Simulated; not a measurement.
## Single-point calculation of Na3F3

System: Na3F3.
Method: RKS B3LYP-D4/6-31G.

The geometry comes from this level: PBE0-D4/def2-SVP.

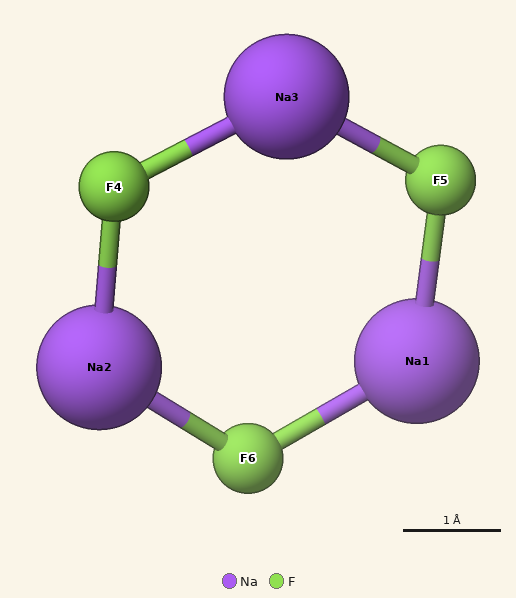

*The structure as given in the input (ball-and-stick view, seen at a tilt; atoms are numbered from 1 in the order of the input). Sticks mark near contacts.*

Bond lengths as drawn: F–Na 2.02 Å.

### Results in brief

```tsv
quantity	value
outcome	converged
total energy	−21405.8135 eV
mean-field energy	−21405.6684 eV
dispersion energy	−0.1451 eV
SCF solution under orbital rotations	stable
HOMO	−6.99 eV
LUMO	−0.78 eV
hardware	4 threads of Arm Neoverse V1, 23 GiB of memory available, shared host
wall time	1.1 s (CPU time 3.5 s)
peak memory	0.14 GiB
```

### The input
```yaml
crystal:
  periodic: [false, false, false]
  atoms:
    - {symbol: Na, position_ang: [-1.882683, 0.556183, -0.345874]}
    - {symbol: Na, position_ang: [1.455691, 0.590682, -1.227205]}
    - {symbol: Na, position_ang: [0.426799, -1.147545, 1.572231]}
    - {symbol: F, position_ang: [1.934374, -0.572879, 0.354536]}
    - {symbol: F, position_ang: [-1.495880, -0.607467, 1.260772]}
    - {symbol: F, position_ang: [-0.438281, 1.181035, -1.614461]}
basis:
  gaussian: {orbitals: 6-31G}
hamiltonian: {xc: {name: B3LYP}, dispersion: d4}
scf: {omitted_lower_state_checks: [starts]}
output: {orbitals: {seedname: orbitals}}
```

Launch command:
```bash
dft run in.yaml --threads 4 --pin off --events-out ev --progress --plain --max-ram 3916MiB
```

### What the program printed
```
Functional definition: B3LYP
  name "B3LYP"
  cite "Stephens, Devlin, Chabalowski & Frisch, J. Phys. Chem. 98, 11623 (1994) doi:10.1021/j100096a001"
  cite "Becke, Phys. Rev. A 38, 3098 (1988) doi:10.1103/PhysRevA.38.3098"
  cite "Lee, Yang & Parr, Phys. Rev. B 37, 785 (1988) doi:10.1103/PhysRevB.37.785"
  cite "Vosko, Wilk & Nusair, Can. J. Phys. 58, 1200 (1980) doi:10.1139/p80-159"
  parameter a0 = 0.2
  parameter ax = 0.72
  parameter ac = 0.81
  exchange = (1 - a0 - ax)*slater_x + ax*b88_x + a0*exact_x
  correlation = (1 - ac)*vwn_rpa_c + ac*lyp_c
these checks for a lower state are left out or cut short: starts
649 factors; integrals over basis functions are off by at most 1.7e-4 eV
mean field evaluation 1: about -21396.0978 eV, gradient 7.7e1 eV
mean field evaluation 2: about -21332.1627 eV, gradient 2.1e2 eV
mean field evaluation 4: about -21405.5821 eV, gradient 1.4e0 eV
mean field evaluation 8: about -21405.6681 eV, gradient 1.1e-2 eV
mean field -21405.66811716 eV, -786.6437940225 hartree, gradient 9.6e-6 eV, S^2 0.000000; 0 other end points of the search recorded, 0 dependent functions left out
reference -21405.66837816 eV, -786.6438036141 hartree; 30, 30 occupied and 36, 36 virtual orbitals, 649 factors
Total energy: -21405.81347326 eV, -786.6491357606 hartree
Checks for a lower state left out: starts
```

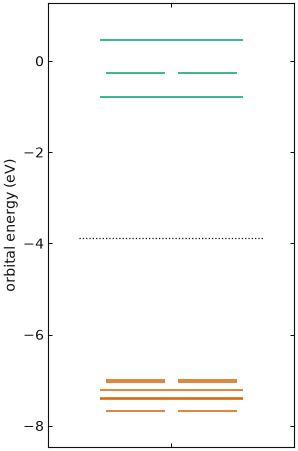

*Orbital energies near the frontier; the dotted line parts filled from empty levels, and levels within 0.02 eV of each other stand side by side.*

Highest filled −6.99 eV, lowest empty −0.78 eV, 6.21 eV apart.
